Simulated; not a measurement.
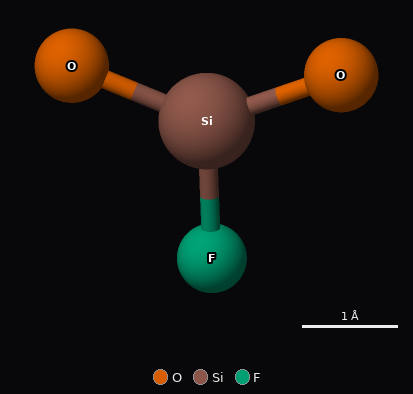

The input geometry (ball-and-stick view, seen at a tilt). Bond lengths as drawn: F–Si 1.60 Å and O–Si 1.53 to 1.54 Å.

## Single-point calculation, with input and output: SiO2F (charge −1)

SiO2F, charge −1, SMILES O=[Si]([O-])F, computed with RHF-CCSD(T), frozen core/def2-TZVPPD.

The geometry: a frame of the PBE0-D4/def2-SVPD trajectory. Figures and captions count atoms from 1; the log counts them from 0 in places.

### The input
```yaml
crystal:
  periodic: [false, false, false]
  atoms:
    - {symbol: O, position_ang: [0.847014, 0.712957, 1.133321]}
    - {symbol: Si, position_ang: [0.083036, -0.078127, 0.053541]}
    - {symbol: O, position_ang: [-0.200184, -1.552212, -0.266658]}
    - {symbol: F, position_ang: [-0.739547, 0.911900, -0.899312]}
basis:
  gaussian: {orbitals: "def2-TZVPPD.json"}
total_charge: -1
correlation: {method: ccsd_t}
output: {forces: true}
```

Machine: 2 threads of Intel Xeon @ 2.50GHz, 180 GiB of memory available, shared host.

Run as:
```bash
dft run in.yaml --threads 2 --pin off --events-out ev --progress --plain --max-ram 3481MiB
```

### The program's output
```
Functional definition: HF
  name "HF"
  cite "Fock, Z. Phys. 61, 126 (1930) doi:10.1007/BF01340294"
  parent pbe
  exchange = exact_x
  correlation = 0
1029 factors; integrals over basis functions are off by at most 1.1e-3 eV
mean field evaluation 1: about -14646.7022 eV, gradient 4.1e1 eV
mean field evaluation 2: about -14646.9207 eV, gradient 4.2e1 eV
mean field evaluation 4: about -14650.2511 eV, gradient 3.0e0 eV
mean field evaluation 8: about -14650.3087 eV, gradient 3.7e-1 eV
mean field evaluation 16: about -14650.3095 eV, gradient 1.5e-6 eV
mean field -14650.30951132 eV, -538.3889442047 hartree, gradient 1.5e-6 eV, S^2 0.000000; 0 other end points of the search recorded, 0 dependent functions left out
8 core orbitals not correlated: weight in the atoms' cores, before any rotation towards them, 1.000 or more for the frozen orbitals, at most 0.000 for the correlated occupied ones
reference -14650.30951132 eV, -538.3889442047 hartree; 12, 12 occupied and 148, 148 virtual orbitals, 1029 factors
second order -23.17797708 eV of doubles, -0.00000000 eV of singles
cycle   1  -22.21317306 eV  change    9.6e-1 eV  update   1.3e-1
cycle   2  -22.79693206 eV  change   -5.8e-1 eV  update   4.5e-2
cycle   3  -22.94908440 eV  change   -1.5e-1 eV  update   2.0e-2
cycle   4  -22.92929783 eV  change    2.0e-2 eV  update   5.3e-3
cycle   5  -22.92347729 eV  change    5.8e-3 eV  update   1.9e-3
cycle   6  -22.92477339 eV  change   -1.3e-3 eV  update   6.8e-4
cycle   7  -22.92475080 eV  change    2.3e-5 eV  update   2.5e-4
cycle   8  -22.92457421 eV  change    1.8e-4 eV  update   9.6e-5
cycle   9  -22.92456964 eV  change    4.6e-6 eV  update   3.4e-5
cycle  10  -22.92460974 eV  change   -4.0e-5 eV  update   1.4e-5
cycle  11  -22.92457886 eV  change    3.1e-5 eV  update   6.7e-6
cycle  12  -22.92458152 eV  change   -2.7e-6 eV  update   2.6e-6
```

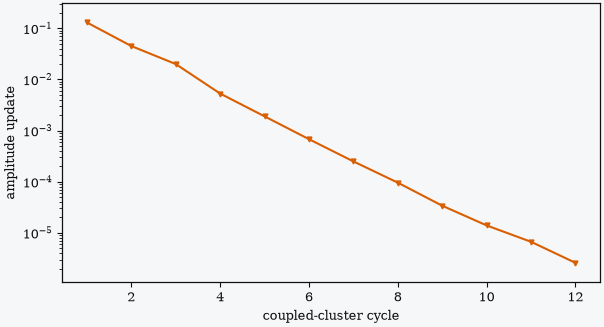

Convergence of the coupled-cluster equations: amplitude update against the coupled-cluster cycle. The residual falls at every step.

```
perturbative correction -0.92763908 eV, -0.0340901075 hartree
the calculation of the forces begins
Total energy: -14674.16173192 eV, -539.2654971442 hartree
Atom 0 at     0.847014     0.712957     1.133321 Å, force     0.396320     0.087952     0.201089 eV/Å
Atom 1 at     0.083036    -0.078127     0.053541 Å, force    -0.079399     0.057636     0.697708 eV/Å
Atom 2 at    -0.200184    -1.552212    -0.266658 Å, force     0.069200    -0.663204    -0.221122 eV/Å
Atom 3 at    -0.739547     0.911900    -0.899312 Å, force    -0.386121     0.517616    -0.677674 eV/Å
Dipole moment:    -0.213583     0.302584    -0.352934 e Å
```

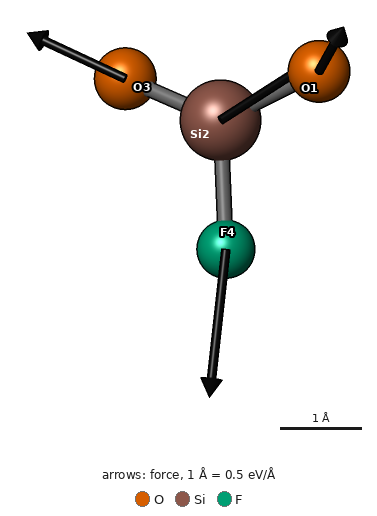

Forces on the atoms as black arrows (ball-and-stick view, seen at a tilt; atoms are numbered from 1 in the order of the input). The largest act on F4 (0.94 eV/Å); Si2 (0.70 eV/Å); O3 (0.70 eV/Å); O1 (0.45 eV/Å). The geometry is not a stationary point of this energy.

### Summary

| quantity | value |
| --- | --- |
| outcome | converged |
| total energy | −14674.1617 eV |
| mean-field energy | −14650.3095 eV |
| CCSD correlation | −22.9246 eV |
| (T) correction | −0.9276 eV |
| T1 diagnostic | 0.017 |
| SCF solution under orbital rotations | stable |
| largest force (length of the vector) | 0.936 eV/Å |
| wall time | 7.2 min (CPU time 13 min) |
| peak memory | 2.5 GiB |
